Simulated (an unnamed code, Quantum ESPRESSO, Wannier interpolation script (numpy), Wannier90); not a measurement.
# MnSe: intrinsic Hall effects, part 3 of 3

Aim: the intrinsic anomalous Hall and Nernst conductivities of MnSe, and how far they are converged.

Quantum ESPRESSO and Wannier90; PBE, plane waves, spinors with spin–orbit coupling; Wannier interpolation.

So far. Step 9 (Interpolation on dense meshes): On the meshes from coarse to fine the spin Hall component y:zx at 300 K reads 11, 10 and 10 (hbar/e) S/cm. The value is small.

The database entry behind the starting cell is an old determination (1938), so it need not match the best structure at ambient conditions.

## 10. Spin Hall conductivity by postw90

Level of this step: PBE plane-wave DFT on spinors with spin-orbit coupling, PseudoDojo norm-conserving fully relativistic potentials; Wannier interpolation, rigid bands, intrinsic parts; majority spin along the axis (Wannier90).

postw90 gives one component by its own formula, as a check of size and sign.

File w.win:

```
(the same file with)
berry = true
berry_task = shc
shc_method = qiao
berry_kmesh = 20 20 20
shc_alpha = 1
shc_beta = 2
shc_gamma = 3
kubo_adpt_smr = false
kubo_smr_fixed_en_width = 0.1
fermi_energy_min = 7.6248
fermi_energy_max = 9.6248
fermi_energy_step = 0.1
```

Run with:

```console
$ OMP_NUM_THREADS=1 mpirun -n 2 postw90.x w > shc.out
```

The log of the run:

```text
[excerpt: banners, tables of k-points and intermediate centres left out]
                                    SYSTEM
                                    ------
                              Lattice Vectors (Ang)
                    a_1     0.000000   2.910000   2.910000
                    a_2     2.910000   0.000000   2.910000
                    a_3     2.910000   2.910000   0.000000
                   Unit Cell Volume:      49.28434  (Ang^3)
                        Reciprocal-Space Vectors (Ang^-1)
                    b_1    -1.079585   1.079585   1.079585
                    b_2     1.079585  -1.079585   1.079585
                    b_3     1.079585   1.079585  -1.079585
 *----------------------------------------------------------------------------*
 |   Site       Fractional Coordinate          Cartesian Coordinate (Ang)     |
 +----------------------------------------------------------------------------+
 | mn   1   0.00000   0.00000   0.00000   |    0.00000   0.00000   0.00000    |
 | se   1   0.25000   0.25000   0.25000   |    1.45500   1.45500   1.45500    |
 *----------------------------------------------------------------------------*
 *-------------------------------- POSTW90 -----------------------------------*
 |  Number of Wannier Functions               :                20             |
 |  Number of electrons per state             :                 1             |
 |  Scissor shift applied to conduction bands :             0.000             |
 |  Number of valence bands                   :       not defined             |
 |  Fermi energy     :      21 steps from    7.625 to    9.625 eV             |
 |  Output verbosity (1=low, 5=high)          :                 1             |
 |  Timing Level (1=low, 5=high)              :                 1             |
[... cut ...]
 +----------------------------------------------------------------------------+
 | Completeness relation is fully satisfied [Eq. (B1), PRB 56, 12847 (1997)]  |
 +----------------------------------------------------------------------------+
 |                  b_k Vectors (Ang^-1) and Weights (Ang^2)                  |
 |                  ----------------------------------------                  |
 |            No.         b_k(x)      b_k(y)      b_k(z)        w_b           |
 |            ---        --------------------------------     --------        |
 +----------------------------------------------------------------------------+
 |                           b_k Directions (Ang^-1)                          |
 |                           -----------------------                          |
 |            No.           x           y           z                         |
 |            ---        --------------------------------                     |
 +----------------------------------------------------------------------------+
 Reading restart information from file w.chk :
 written on   at 20:31:03 ... done
 Reading overlaps from w.mmn in get_AA_R
 Reading spin matrices from w.spn in get_SS_R : Created
 Reading spin matrices from w.spn in get_SHC_R : Created
 Reading overlaps from w.mmn in get_SHC_R
 Properties calculated in module  b e r r y
   * Spin Hall Conductivity
     Qiao's SHC (Phys.Rev.B 98.214402)
     Fermi energy scan
 Calculation started
   k-points       wall      diff
 Interpolation grid: 20 20 20
 Using fixed smearing
       fixed smearing width    0.100 eV
 Output data files related to Spin Hall conductivity:
   * w-shc-fermiscan.dat
 All done: postw90 exiting
```

The component asked for, z:xy, has its spin off the axis of the moments.

T = 0 K, mesh [20, 20, 20]. The spin Hall conductivity, z:xy by shift of the Fermi energy, zero at the Fermi energy typed for the model:

```tsv
shift of the Fermi energy (eV)	spin Hall conductivity, z:xy ((hbar/e) S/cm)
-1.000	38.9
-0.900	32.4
-0.800	10.7
-0.700	6.8
-0.600	3.6
-0.500	8.1
-0.400	8.9
-0.300	6.1
-0.200	9.4
-0.100	6.4
0.000	10.1
0.100	11
0.200	-0.3
0.300	-4.1
0.400	-4
0.500	-3.3
0.600	-2
0.700	2
0.800	2.5
0.900	-2.5
1.000	-8
```

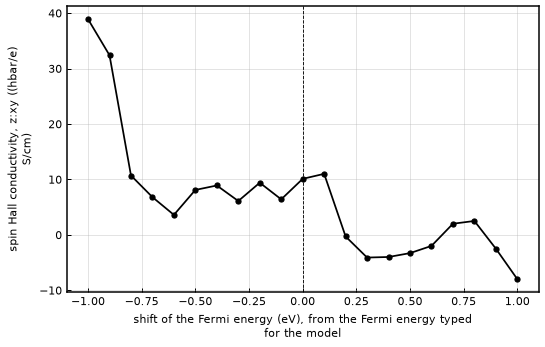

Spin Hall conductivity, z:xy, plotted against shift of the Fermi energy.

The scan is centred on the Fermi energy typed for the model. At zero temperature and on this coarse mesh it is a rough check: at zero shift it gives 10.1, and the dense sum at 300 K gave 5.7 for this component. The two also damp close pairs of states differently (0.1 and 0.02 eV), which matters where spin–orbit splittings are that small.

## 11. Summary of results

| Item | Value |
| --- | --- |
| state | ferromagnetic |
| anomalous Hall conductivity at 300 K (yz, zx, xy) | 0, -29, 0 S/cm |
| anomalous Nernst conductivity at 300 K | 0, 0.31, 0 A/(m K), in doubt |
| spin Hall conductivity y:zx (spin:current,field) at 300 K | 10 (hbar/e) S/cm |
| Wannier functions | 20, miss along the path 24 meV r.m.s. near the Fermi energy |

In words: At 300 K the intrinsic Hall conductivity along the spin axis is -29 S/cm (in doubt, see below). The spin Hall conductivity y:zx is 10 (hbar/e) S/cm (in doubt, see below). Within ±1.0 eV this spin Hall component is largest in size, about -229, with the Fermi energy shifted by 0.65 eV, and it changes sign in that range; away from zero shift the mesh wasn't checked. In doubt: the Hall value (a trial orbital is missing at some k-point), the Nernst value (a trial orbital is missing at some k-point) and the spin Hall value (a trial orbital is missing at some k-point). A shift of the Fermi energy by ±0.1 eV moves the largest component between -87.3 and -5.1 S/cm, so doping, disorder or another functional can change it much. The curvature on the map reaches about 153 Å². The search found 1 touching points with a Chern number within 0.2 eV of the Fermi energy; their charges sum to -1, so the list is not whole. In the results only the spin Hall component with the spin along the moments is given; where spin–orbit splittings are small, it also hangs on the damping of close pairs (0.02 eV here). Only the intrinsic part is computed; wherever there are carriers, scattering adds side-jump and skew parts of either sign. The typed magnetic state was kept; it was not shown to be the lowest, and a real sample may order otherwise.

[Logs and program files are shortened in this print: banners, set-up blocks, solver, clock and traceback lines can be left out without a mark of their own.]

[Logs are printed without paths, hosts, clocks, repeated set-up lines and the standing remarks that a program may print on its own settings, such as how far it seeks lower states.]

[Hosts, paths, dates, database ids (printed as entryN), source tags and the programs' standing remarks are cut or masked in the printed files.]

[Where a cell is said to come from a database of computed structures, the database is the Materials Project.]

[Lattice constants of own cells that a recipe calls measured were typed without a cited source.]

[This study's Quantum ESPRESSO runs used version 7.5.]
